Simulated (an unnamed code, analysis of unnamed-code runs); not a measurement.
# Where N_i (6-fold void) puts its levels in the gap of AlN (P6_3mc)

Charge states of N_i (6-fold void) in AlN (P6_3mc), set against the band edges. Model: a cell of 72 host atoms with 1 N put in.

Calculated with the unnamed code; place-levels on PBE runs: charge-transition levels and formation energies with image-charge correction and potential alignment at the atomic sites; PAW set soft_1.

## 1. The starting structure

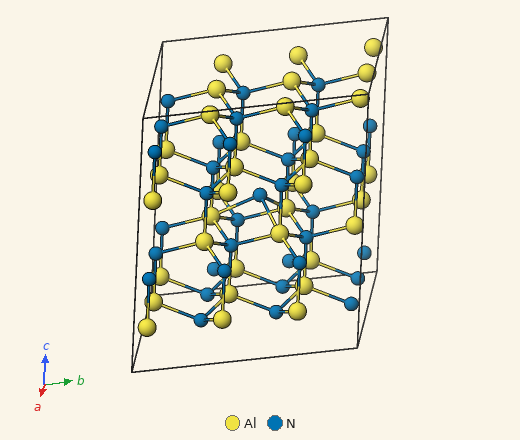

Start, viewed slightly off an axis; aluminium yellow, nitrogen blue. Bonds to atoms that aren't drawn are left out.

The cell holds 73 atoms: 36 Al and 37 N. Its edges and angles: a = 9.389 Å, b = 9.389 Å, c = 10.035 Å, α = 90.0°, β = 90.0°, γ = 120.0°. It derives from AlN (space group P6_3mc). Nearest the centre at fractional (0.667, 0.667, 0.345): N73 at 0.00 Å, N67 at 2.04 Å, Al65 at 2.04 Å, Al41 at 2.04 Å, N43 at 2.04 Å, Al33 at 2.04 Å, N35 at 2.04 Å, N68 at 2.38 Å.

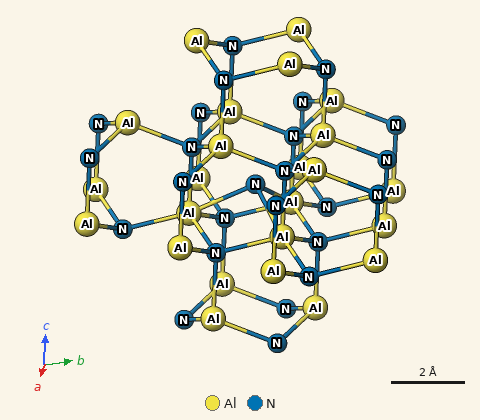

The atoms within 5 Å of the centre.

Structure file:

```xyz
73
Lattice="9.3893 0.0000 0.0000 -4.6946 8.1313 0.0000 0.0000 0.0000 10.0348" Properties=species:S:1:pos:R:3 pbc="T T T"
Al    1.5649    0.9035    2.5049
Al    0.0000    1.8070    5.0136
N     1.5649    0.9035    4.4192
N     0.0000    1.8070    1.9104
Al    1.5649    0.9035    7.5223
Al    0.0000    1.8070   10.0310
N     1.5649    0.9035    9.4366
N     0.0000    1.8070    6.9279
Al    0.0000    3.6139    2.5049
Al   -1.5649    4.5174    5.0136
N     0.0000    3.6139    4.4192
N    -1.5649    4.5174    1.9104
Al    0.0000    3.6139    7.5223
Al   -1.5649    4.5174   10.0310
N     0.0000    3.6139    9.4366
N    -1.5649    4.5174    6.9279
Al   -1.5649    6.3244    2.5049
Al   -3.1298    7.2279    5.0136
N    -1.5649    6.3244    4.4192
N    -3.1298    7.2279    1.9104
Al   -1.5649    6.3244    7.5223
Al   -3.1298    7.2279   10.0310
N    -1.5649    6.3244    9.4366
N    -3.1298    7.2279    6.9279
Al    4.6946    0.9035    2.5049
Al    3.1298    1.8070    5.0136
N     4.6946    0.9035    4.4192
N     3.1298    1.8070    1.9104
Al    4.6946    0.9035    7.5223
Al    3.1298    1.8070   10.0310
N     4.6946    0.9035    9.4366
N     3.1298    1.8070    6.9279
Al    3.1298    3.6139    2.5049
Al    1.5649    4.5174    5.0136
N     3.1298    3.6139    4.4192
N     1.5649    4.5174    1.9104
Al    3.1298    3.6139    7.5223
Al    1.5649    4.5174   10.0310
N     3.1298    3.6139    9.4366
N     1.5649    4.5174    6.9279
Al    1.5649    6.3244    2.5049
Al    0.0000    7.2279    5.0136
N     1.5649    6.3244    4.4192
N     0.0000    7.2279    1.9104
Al    1.5649    6.3244    7.5223
Al    0.0000    7.2279   10.0310
N     1.5649    6.3244    9.4366
N     0.0000    7.2279    6.9279
Al    7.8244    0.9035    2.5049
Al    6.2595    1.8070    5.0136
N     7.8244    0.9035    4.4192
N     6.2595    1.8070    1.9104
Al    7.8244    0.9035    7.5223
Al    6.2595    1.8070   10.0310
N     7.8244    0.9035    9.4366
N     6.2595    1.8070    6.9279
Al    6.2595    3.6139    2.5049
Al    4.6946    4.5174    5.0136
N     6.2595    3.6139    4.4192
N     4.6946    4.5174    1.9104
Al    6.2595    3.6139    7.5223
Al    4.6946    4.5174   10.0310
N     6.2595    3.6139    9.4366
N     4.6946    4.5174    6.9279
Al    4.6946    6.3244    2.5049
Al    3.1298    7.2279    5.0136
N     4.6946    6.3244    4.4192
N     3.1298    7.2279    1.9104
Al    4.6946    6.3244    7.5223
Al    3.1298    7.2279   10.0310
N     4.6946    6.3244    9.4366
N     3.1298    7.2279    6.9279
N     3.1298    5.4209    3.4620
```

The host's dielectric constants go in as inputs: (4.49, 4.49, 4.72) for the electrons alone, (8.15, 8.15, 9.65) with the ions, computed on the host (DFPT, PBEsol, on the r2SCAN cell), and a cell off the functional's own equilibrium shifts the ionic part.

The cell's shortest repeat is 9.4 Å.

## 2. What was run first

A transition level is the Fermi level at which two charge states cost the same, so each charge needs its own total energy, at its own relaxed structure.

Random displacements of about 0.05 Å break the site symmetry at the start, so that the relaxation can reach a distorted minimum if there is one. Forces are taken at the zone centre alone. The cell holds 3 electrons more than the neutral one, with a uniform background that keeps it neutral on the whole.

The sampling was tested on the host first: at the k-points planned (1x1x1 Gamma-centred) its energy lies 0.046 eV an atom from the dense-mesh value, so the final energies take a denser sampling.

One state's input; the others differ in charge, spin, start and seed, and in occupations where the table says so.

Input file qm3.relax_smeared/input.yaml:

```yaml
crystal:
  lattice:
    - [3.12975696, 3.0e-08, 0.0]
    - [-1.5648785, 2.71044902, 0.0]
    - [0.0, 0.0, 5.0174033]
  atoms:
    - { symbol: Al, position: [0.66666667, 0.33333333, 0.49923537] }
    - { symbol: Al, position: [0.33333333, 0.66666667, 0.99923537] }
    - { symbol: "N", position: [0.66666667, 0.33333333, 0.88076463] }
    - { symbol: "N", position: [0.33333333, 0.66666667, 0.38076463] }
  supercell: [3, 3, 2]
  defects:
    - { interstitial: { symbol: "N", position: [0.666667, 0.666667, 0.345] } }
total_charge: -3
basis:
  ecutwfc: 420
  xc_grid: 2
hamiltonian:
  xc: pbe
  pseudopotentials: { kind: paw, paw: { folder: soft_1 } }
kpoints:
  mp_grid: { grid: [1, 1, 1] }
scf:
  occupations: { method: fermi_dirac, width: 0.01 }
  max_iter: 80
output:
  forces: true
  charged_corrections: { epsilon: [4.49, 4.49, 4.72], static_epsilon: [8.15, 8.15, 9.65] }
relax:
  f_tol: 0.01
  max_steps: 80
  random_displacement: { amplitude: 0.05, seed: 335 }
checkpoint:
  write: "../qm3.relax_smeared.run"
  compress: false
  write_wavefunctions: true
  write_every: 100000
```

Command:

```sh
dft run input.yaml --threads 4 --pin off --max-ram 7536MiB --backend cpu --events-out ev --progress --plain --runs-dir out
```

The relaxed structure is kept and the sampling changed to a 2×2×2 shifted mesh.

The run of this state that the levels use, under PBE:

Input file qm3.point/input.yaml:

```yaml
crystal:
  checkpoint: "../qm3.relax_smeared.run"
  host: checkpoint
total_charge: -3
basis:
  ecutwfc: 420
  xc_grid: 2
hamiltonian:
  xc: pbe
  pseudopotentials: { kind: paw, paw: { folder: soft_1 } }
kpoints:
  mp_grid: { grid: [2, 2, 2], shift: [0.5, 0.5, 0.5] }
scf:
  occupations: { method: fermi_dirac, width: 0.01 }
  max_iter: 80
output:
  forces: true
  eigenvalues: true
  charged_corrections:
    epsilon: [4.49, 4.49, 4.72]
    static_epsilon: [8.15, 8.15, 9.65]
    defect_position: [0.666667, 0.666667, 0.345]
  eigenstates: { localisation: true }
  populations: true
  band_densities: [{ bands: [v1, v1] }, { bands: [c1, c1] }]
  write_density: true
  write_potential: true
  volumetric_format: npy
  elf: true
checkpoint:
  read: "../qm3.relax_smeared.run"
  write: "../qm3.point.run"
  compress: false
  write_wavefunctions: false
  write_every: 100000
```

Relaxations under PBE at the zone centre alone; times on 4 threads of Arm Neoverse V1, shared host:

```csv
charge,moment (μB),occupations,outcome,steps,largest displacement against the far atoms (Å),time
−3,0,fermi-dirac,converged,7,0.32,29 s
−3,2,fermi-dirac,converged,14,0.32,1.8 min
−2,1,fermi-dirac,converged,10,0.31,86 s
```

Single points under PBE at a 2×2×2 shifted mesh; times on 4 threads of Arm Neoverse V1, shared host:

```csv
charge,moment (μB),occupations,outcome,time
−3,0,fermi-dirac,converged,56 s
−3,2,fermi-dirac,converged,2.4 min
−2,1,fermi-dirac,converged,1.9 min
```

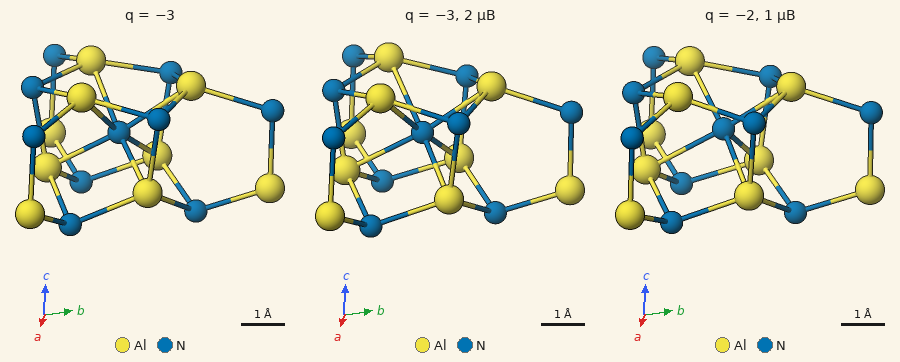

The structures near the centre after relaxation with PBE, by charge.

Distances (Å) from N73 to the nearest atoms after relaxation with PBE:

```csv
charge,moment (μB),1.,2.,3.,4.,5.,6.
−3,0,Al 1.93,Al 1.93,Al 1.93,Al 2.07,Al 2.07,Al 2.07
−3,2,Al 1.96,Al 1.97,Al 1.97,N 2.07,Al 2.10,Al 2.10
−2,1,Al 1.94,Al 1.98,Al 1.98,N 2.06,Al 2.09,Al 2.09
```

## 3. Levels against the band edges, PBE

A charged cell interacts with its images and the background, and its potential has another zero than the host's. place-levels removes the first by a point-charge model, screened by the static dielectric constant since the ions have relaxed around the charge, and the second by comparing potentials at atoms far from the defect.

The host is a run of the defect-free crystal in the same cutoffs, grids and k-points, so that basis and sampling errors cancel in part in the differences. Its band edges come from a run of the primitive cell that searches the zone for them. The host is run in a cell of 36 atoms on a matching mesh. Chemical potentials are energies per atom of N (N2 molecule), run with the same functional and cutoff.

Input file levels.point.yaml:

```yaml
host:
  run: host.point.run
  levels_from: { run: edges.point.run }
states: [qm3.point.run, qm3_M2.point.run, qm2_M1.point.run]
geometry_from:
  qm3.point.run: qm3.relax_smeared.run
  qm3_M2.point.run: qm3_M2.relax_smeared.run
  qm2_M1.point.run: qm2_M1.relax_smeared.run
  host.point.run: host.relax.run
chemical_potentials:
  "N":
    energy: -384.01636
    dataset: "<sha256 of the dataset>"
epsilon: [4.49, 4.49, 4.72]
static_epsilon: [8.15, 8.15, 9.65]
vertical:
  - { from: qm3.point.run, to: qm3.point_neutral.run }
  - { from: qm3_M2.point.run, to: qm3_M2.point_neutral.run }
  - { from: qm2_M1.point.run, to: qm2_M1.point_neutral.run }
```

Command:

```sh
dft place-levels levels.point.yaml -- --threads 4 --pin off --max-ram 7536MiB
```

Numbers of over 12 decimals in the logs are rounded to 6 here.

What it wrote:

```text
[... repeated set-up lines and file paths are left out, and long positions are rounded to six places ...]
(-2/-3) 3.265 eV above the valence edge, 0.757 eV under the conduction edge
formation energy of charge -2: +12.020 eV with the Fermi level at the valence edge
formation energy of charge -3: +15.285 eV with the Fermi level at the valence edge
vertical -3 to 0: no energy, since no alignment is typed
  the change from vertical[0].from (qm3.point.run) to vertical[0].to (qm3.point_neutral.run): by its spins about the atoms it stands at 0.639 0.694 0.389, with an rms radius of about 1.9 Å (1.3 1.3 0.7 Å across the planes of the cell's vectors); [...]
vertical -3 to 0: no energy, since no alignment is typed
  the change from vertical[1].from (qm3_M2.point.run) to vertical[1].to (qm3_M2.point_neutral.run): by its spins about the atoms it stands at 0.048 0.820 0.473, with an rms radius of about 2.6 Å (1.5 1.3 1.7 Å across the planes of the cell's vectors); [...]
vertical -2 to 0: no energy, since no alignment is typed
  the change from vertical[2].from (qm2_M1.point.run) to vertical[2].to (qm2_M1.point_neutral.run): by its potential at epsilon [4.49, 4.49, 4.72] it stands at 0.618 0.715 0.401, with an rms radius of about 2.5 Å (1.5 1.5 1.3 Å across the planes of the cell's [...]
  edges by pbe of host.levels_from (edges.point.run), its mesh sampled to repeats of 30.10 Å (the valence edge +0.198 eV and the conduction edge -0.666 eV from those of the host's own run), gap 4.021 eV; the host is sampled to repeats of 18.78 Å
  the defect's cells are sampled to repeats of 18.78 Å, like sampling
  charge -2: -33631.4277 eV with its correction of +0.764 eV, at epsilon [8.15, 8.15, 9.65], aligned at sites: +0.1395 eV, mean over 36 atomic sites at or beyond 4.69 Å from the defect at [0.6667, 0.6667, 0.3450], with +0.000000 for the charge's moments and [...]
  charge -3: -33621.2049 eV with its correction of +1.880 eV, at epsilon [8.15, 8.15, 9.65], aligned at sites: +0.1558 eV, mean over 36 atomic sites at or beyond 4.69 Å from the defect at [0.6667, 0.6667, 0.3450], with +0.000000 for the charge's moments and [...]
  charge -3: states[1] (qm3_M2.point.run) stands 2.286 eV higher, with a moment of 2.00 μB against 0.00
  of states[2] (qm2_M1.point.run): it parts from the run at its places by a charge that spreads by about 1.5 Å along one vector (1.4 Å or more is wide), by its potential at epsilon [4.49, 4.49, 4.72], taken for that of held ions (one typed too small widens [...]
  of states[0] (qm3.point.run): it parts from the run that its charge is read beside by 3 carriers, of which the mean alone is read, by the spins about the atoms: that is narrow, but one of them can be a band state's beside narrower ones, where a level is not [...]
  of states[1] (qm3_M2.point.run): it parts from the run at its places by a charge that spreads by about 1.5 Å along one vector (1.4 Å or more is wide), by the spins about the atoms, where the cell does not tell a trapped carrier from a band state. [...]
  of vertical[0].from (qm3.point.run): its displacements don't fall off away from the defect: farther atoms stand 0.049 Å off the host's places. [...]
  vertical[0].to (qm3.point_neutral.run): levels filled in part (TS 0.003 eV): its energy is of no whole electron's
  of vertical[0].to (qm3.point_neutral.run): its displacements don't fall off away from the defect: farther atoms stand 0.049 Å off the host's places. [...]
  of vertical[1].from (qm3_M2.point.run): its displacements don't fall off away from the defect: farther atoms stand 0.041 Å off the host's places. [...]
  of vertical[1].to (qm3_M2.point_neutral.run): its displacements don't fall off away from the defect: farther atoms stand 0.041 Å off the host's places. [...]
  of vertical[2].from (qm2_M1.point.run): its displacements don't fall off away from the defect: farther atoms stand 0.037 Å off the host's places. [...]
  of vertical[2].to (qm2_M1.point_neutral.run): its displacements don't fall off away from the defect: farther atoms stand 0.037 Å off the host's places. [...]
```

Run time: 0.56 s. Hardware: 4 threads of Arm Neoverse V1, shared host.

Levels between the charges placed, in eV above the valence top:

```csv
,gap (eV),(−2/−3)
PBE,4.02,3.26
```

Corrections by state:

```csv
charge,moment (μB),image terms and alignment (eV),band filling (eV),ε used,"over the lowest of its charge, as the program ranks them, band filling apart (eV)"
−2,1.0,0.764,-,"principal values (8.15, 8.15, 9.65)",0.000
−3,0.0,1.880,-,"principal values (8.15, 8.15, 9.65)",0.000
−3,2.0,1.614,-,"principal values (8.15, 8.15, 9.65)",2.286
```

The charged structures listed were also run neutral, and place-levels reads from each pair, by the potential or the spins, how wide the charge is by which they differ; that can be the carrier of either run.

```csv
charge,rms radius (Å),spread where it is widest against the cell (Å),wide from (Å),reading
−2,2.5,1.49,1.41,wide
−3,1.9,1.28,1.41,narrow
```

The neutral runs of these pairs need not share the spin of the lowest neutral state, and very wide values only mean spread over the cell.

From the program's caveats on the states, each cut to its opening words:

- charge −2 (1 μB): it parts from the run at its places by a charge that spreads by about 1.5 Å along one vector (1.4 Å or more is wide), by its potential at epsilon [4.49, 4.49, [...]
- charge −2 (1 μB): its displacements don't fall off away from the defect: farther atoms stand 0.037 Å off the host's places
- charge −3: it parts from the run that its charge is read beside by 3 carriers, of which the mean alone is read, by the spins about the atoms: that is narrow, but one of [...]
- charge −3: its displacements don't fall off away from the defect: farther atoms stand 0.049 Å off the host's places
- charge −3 (2 μB): it parts from the run at its places by a charge that spreads by about 1.5 Å along one vector (1.4 Å or more is wide), by the spins about the atoms, where the [...]
- charge −3 (2 μB): its alignment with the host at atomic sites is doubtful: the mean over the far sites moves by +0.1188 eV from their farther parts to their nearer, more than [...]
- charge −3 (2 μB): the host's ions (past the first shell or, of a walk that freed a part, those that it held) aren't shown at rest: they stand up to 0.181 Å off their sites, 0.52 [...]
- charge −3 (2 μB): its sublattices stand up to 0.0069 Å off the host's, which by the two runs' forces adds about -0.02 eV to its energy against the host's, and moves the band [...]
- charge −3 (2 μB): its displacements don't fall off away from the defect: farther atoms stand 0.041 Å off the host's places
- charge −3 (2 μB): its moments are held at its close (magnetization.spin_locking), by a field of 1.039 eV a Bohr magneton, and its energy and levels are of the state that this [...]

The host's formation energy from the elements is -1.367 eV per atom; it sets how far the chemical potentials can move.

(Continued in part 2 of 2.)

[Logs are printed without paths, hosts, clocks, repeated set-up lines and the standing remarks that a program may print on its own settings, such as how far it seeks lower states.]

[Hosts, paths, dates, database ids (printed as entryN), source tags and the programs' standing remarks are cut or masked in the printed files.]

[Where a table of states has a column of steps, it counts the stored structures, which are thinned; the runs took as many ionic steps or more.]

[A defect's name tells the site on which it was built; relaxed atoms can leave that site.]

[For some hosts the program warned that the k-mesh of the response run may be too coarse for force constants and the static dielectric constant; such warnings are not shown here.]
